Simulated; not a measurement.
## Electronic structure of TmGa3 in real space

```xyz
4
Lattice="4.1880 0.0000 0.0000 0.0000 4.1880 0.0000 0.0000 0.0000 4.1880" Properties=species:S:1:pos:R:3 pbc="T T T"
Tm    0.0000    0.0000    0.0000
Ga    2.0940    2.0940    0.0000
Ga    2.0940    0.0000    2.0940
Ga    0.0000    2.0940    2.0940
```

Space group Pm-3m; the SCF solution may not be the lowest one; no Hubbard U on the f states.

These are results of Kohn-Sham DFT of a periodic cell, PBEsol, spin-orbit coupling, built-in PAW, not measurements.

The density is the valence pseudo-density of a PAW calculation; it isn't the true density close to the nuclei.

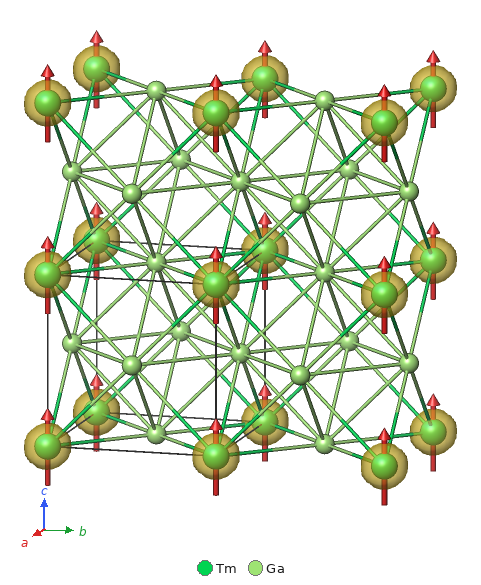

Figure 1. Isosurface of the size of the magnetisation density at 0.3 e/Å³ (yellow), with the spin moments of the magnetic sites as arrows; seen slightly off an axis.

How are the spin moments arranged, and how large are they?

Answer. Spin moments: Tm 1.0 μB. There is one magnetic site in the cell, along [0 0 1] of the cell.

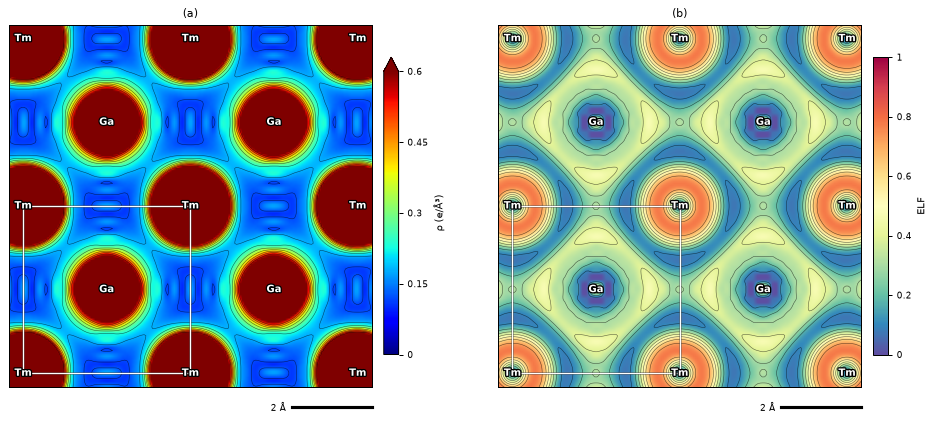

Figure 2. (a) valence pseudo-density; (b) electron localisation function on the (001) plane of the calculation cell.

Interpret the plot.

Answer. The section cuts through Tm and Ga sites. Tm–Ga (2.96 Å): ρ is about 0.18 e/Å³ halfway; the ELF is about 0.20 at the midpoint; no localised pair shows between them. Between the atoms the lowest density in this plane is 0.1 e/Å³. The features right at Tm and Ga lie inside the PAW spheres, where the map follows smoothed inner orbitals and isn't to be read closely.

Time and hardware: the PBEsol band structure with spin-orbit coupling behind this (4 atoms in its input) took 73 s on 2 threads of Intel Xeon Platinum 8488C (Sapphire Rapids), with a peak memory of 0.94 GiB. Command: `dft run input.yaml --threads 2 --pin off --max-ram 5632MiB --backend cpu --events-out ev --progress --plain --runs-dir out`. The host was shared with other jobs. The program was a development build.
